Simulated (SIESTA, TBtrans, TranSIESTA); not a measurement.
# Green-function transport: 1,9-nonanediamine between adatoms on two Au(111) faces, 3 x 3 cell (partly relaxed at zero bias, lead layers held), part 4 of 4

The experiment to be met: conductance 6.2e-6 G₀ at 300 K (scanning-tunnelling-microscope break junction, peak of the conductance histogram; Amine-Linked Single Molecule Circuits: Systematic Trends Across Molecular Families (2008), arxiv:0803.0582). Which level of theory is enough for the transmission of 1,9-nonanediamine between adatoms on two Au(111) faces, 3 x 3 cell (partly relaxed at zero bias, lead layers held)? The current runs along the third cell vector; the first and last atoms are layers of the leads.

SIESTA 5.4.2, TBtrans 5.4.2 and TranSIESTA 5.4.2; PBE, numerical atomic orbitals (DZP, SZP on the leads), PseudoDojo norm-conserving files converted to PSML; other levels are named step by step (the session's first sound run).

So far, transmission at the Fermi level: step 5 (T(E) at 0 V, 107 atoms, case PBE, DZP, SZP on leads …) 8.4e-6; step 9 (case basis SZ, basis lead SZ) 1.1e-4.

## 11. Transmission at zero bias, 107 atoms, case functional LDA

This step: LDA, numerical atomic orbitals (DZP, SZP on the leads), PseudoDojo norm-conserving files converted to PSML; Hamiltonian of the periodic cell between leads' self-energies (TBtrans 5.4.2).

Contents of TBT.fdf:

```
TS.Voltage 0 eV
TBT.HS DEV.TSHS
%block TBT.k
  4 0 0 0.0
  0 4 0 0.0
  0 0 1 0.0
%endblock TBT.k
%block TBT.Contour.line
  from -0.62 eV to 0.62 eV
  delta 0.04 eV
  method mid-rule
%endblock TBT.Contour.line
TBT.T.Bulk true
TBT.DOS.Gf true
TBT.T.Eig 3
TBT.Elecs.Eta 0.0001 eV
%include DEV.fdf
```

On the command line:

```bash
> OMP_NUM_THREADS=1 mpirun -n 8 tbtrans TBT.fdf > lda.tbt0.out
```

Output:

```text
[set-up: chosen lines alone; mixer, timer, moment and ruler lines and repeats of a warning are left out throughout]
                           *  WELCOME TO TBtrans  *
reinit: Reading from file TBT.fdf
reinit: System Label: DEV
tbt: Number of transport k-points = 10
tbt: Electronic temperature (reference)             =  300.0000 K
tbt: No applied bias
tbt:           >> Electrodes <<
tbt: >> Left
tbt:   Chemical shift                               =    0.000000 eV
tbt:   Electronic temperature                       =  300.000000 K
[...]
tbt:   Electronic temperature                       =  300.000000 K
tbt:   Electrode self-energy imaginary Eta          =  0.1000E-03 eV
ts:              >> TBtrans contour <<
 Left principal cell is perfect!
 Right principal cell is perfect!
Region (53): [A]-device
  [ 28 -- 80 ]
  [ 1 -- 27 ]
  [ 28 -- 37 ]
  [ 81 -- 107 ]
  [ 63 -- 80 ]
Region (5): [TRI] device region
tbt: [memory] sum of electrode and sparse: 29.836 MB
tbt: Estimated file size of DEV.TBT.nc: 1.457 MB
[...]
Currents (ensure entire Fermi function window):
Left -> Right, V [V] / I [A]:  0.00000     V /  0.00000     A
Left -> Right, V [V] / P [W]:  0.00000     V /  0.00000     W
```

Run time: 2.8 min. Hardware: 8 MPI ranks of Arm Neoverse V2, shared host; peak memory 0.8 GiB.

One spin. Table of transmission by energy, zero at the Fermi level:

```csv
energy (eV),transmission
-0.600,9.9e-6
-0.520,1.0e-5
-0.400,9.4e-6
-0.320,8.9e-6
-0.240,8.6e-6
-0.120,8.5e-6
-0.040,8.5e-6
0.000,8.5e-6
0.040,8.5e-6
0.120,1.2e-5
0.240,8.7e-6
0.320,7.1e-6
0.400,6.4e-6
0.520,6.0e-6
0.600,5.9e-6
```

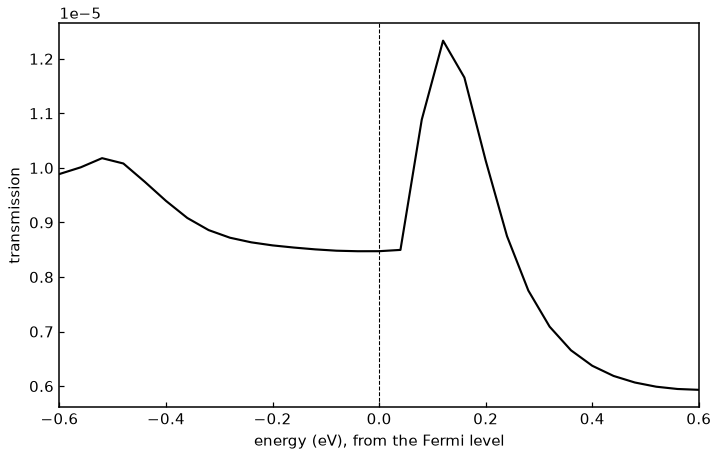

Transmission, plotted against energy.

The conductance is 8.7e-6 G0, 2.1 % over that of the case PBE, DZP, SZP on leads, periodic. At the Fermi level one eigenchannel carries it, with T = 8.5e-6 (means over the transverse mesh).

## 12. Levels compared

This step: transmission of one junction over levels of basis, functional and code, with cost (SIESTA post-processed).

The levels are set side by side. They share one geometry, unless a row names other leads, so they differ by the settings that each row names.

Times from shared hosts; unsound rungs are left out. Ladder, by row:

| level | program | T at E_F, sum over listed spins | conductance (G0) | r.m.s. of T(E) from the first row | core-minutes, all zero-bias steps |
| --- | --- | --- | --- | --- | --- |
| PBE, DZP, SZP on leads, periodic | TBtrans | 8.36e-6 | 8.55e-6 | 0 | 45.74 |
| basis SZ, basis lead SZ | TBtrans | 1.09e-4 | 1.10e-4 | 2.31e-4 | 19.37 |
| functional LDA | TBtrans | 8.47e-6 | 8.73e-6 | 5.14e-7 | 46.98 |

1e-10 stands for smaller values and for energies where a level's lead has no channel. Transmission against energy, zero at the Fermi level:

```csv
energy (eV),"PBE, DZP, SZP on leads, periodic","basis SZ, basis lead SZ",functional LDA
-0.600,8.8e-6,3.2e-5,9.9e-6
-0.480,9.4e-6,4.0e-5,1.0e-5
-0.320,8.6e-6,5.5e-5,8.9e-6
-0.200,8.3e-6,7.0e-5,8.6e-6
-0.080,8.3e-6,9.0e-5,8.5e-6
0.000,8.4e-6,1.1e-4,8.5e-6
0.080,9.9e-6,1.3e-4,1.1e-5
0.160,1.2e-5,1.6e-4,1.2e-5
0.200,1.1e-5,1.8e-4,1.0e-5
0.320,7.5e-6,2.5e-4,7.1e-6
0.480,6.4e-6,4.1e-4,6.1e-6
0.600,6.3e-6,6.3e-4,5.9e-6
```

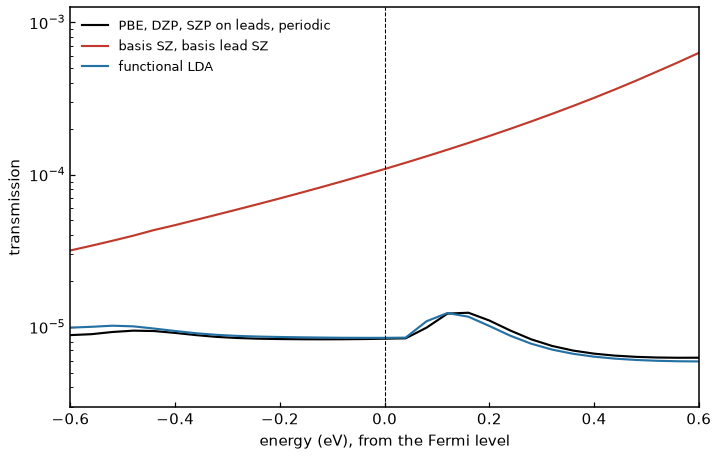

Transmission, plotted against energy.

## 13. Results

| Quantity | Value |
| --- | --- |
| conductance, PBE, DZP, SZP on leads, periodic | 8.6e-6 G₀ |
| conductance, basis SZ, basis lead SZ | 1.1e-4 G₀ |
| conductance, functional LDA | 8.7e-6 G₀ |
| largest force component left on a free atom in the relaxation shown, at its settings | 0.110 eV/Å |
| conductance, measured | 6.20e-6 G₀ at 300 K (measured, scanning-tunnelling-microscope break junction, peak of the conductance histogram; Amine-Linked Single Molecule Circuits: Systematic Trends Across Molecular Families (2008), arxiv:0803.0582) |

The conductance is 8.6e-6 G0 by PBE, DZP, SZP on leads, periodic and spans 8.6e-6 (PBE, DZP, SZP on leads, periodic) to 1.1e-4 G0 (basis SZ, basis lead SZ) over the 3 levels of the ladder counted here; side tests aren't counted. So the choice decides the result. Among rungs that give a conductance the cost spans 19 to 47 core-minutes on shared hosts, where costs within about 30 % count as alike and the number of cycles enters too; among the ladder's rungs the cheapest within 10 % of the conductance by PBE, DZP, SZP on leads, periodic is PBE, DZP, SZP on leads, periodic or functional LDA, a match at the Fermi level that need not hold over the whole curve. The measured conductance is 6.2e-6 G0, the most frequent value of many break-junction traces. The first level gives 1.4 times that; PBE, DZP, SZP on leads, periodic comes nearest (1.4 times) and basis SZ, basis lead SZ is farthest (18 times). One computed geometry stands for the whole ensemble, so nearness can be by chance. The relaxation did not reach its force limit, so the geometry of all these runs is only partly relaxed. Semilocal functionals misplace molecular levels, as a rule towards the Fermi level. The lower face lies in the electrode layer itself, so the junction's own Hamiltonian is kept there and the leads enter by their self-energies alone. In the case functional LDA T(E) doesn't run one way near the Fermi level; it lies from 8.5e-6 to 1.1e-5 within 0.08 eV. The transverse mesh and the energy step were not refined, so the conductance is not shown to be converged. Spin-orbit coupling is left out. Of the session's 14 records, 3 are not shown: repeated electrode runs and relaxations, cycles of the same form as earlier ones, some side tests of settings, or summaries that rest on unsound runs.

[Logs are printed without paths, hosts, clocks, repeated set-up lines and the standing remarks that a program may print on its own settings, such as how far it seeks lower states.]

[Hosts, paths, dates, database ids (printed as entryN), source tags and the programs' standing remarks are cut or masked in the printed files.]

[The hand estimate by Mott's formula is printed only where it lies within 25 % of the full integral.]
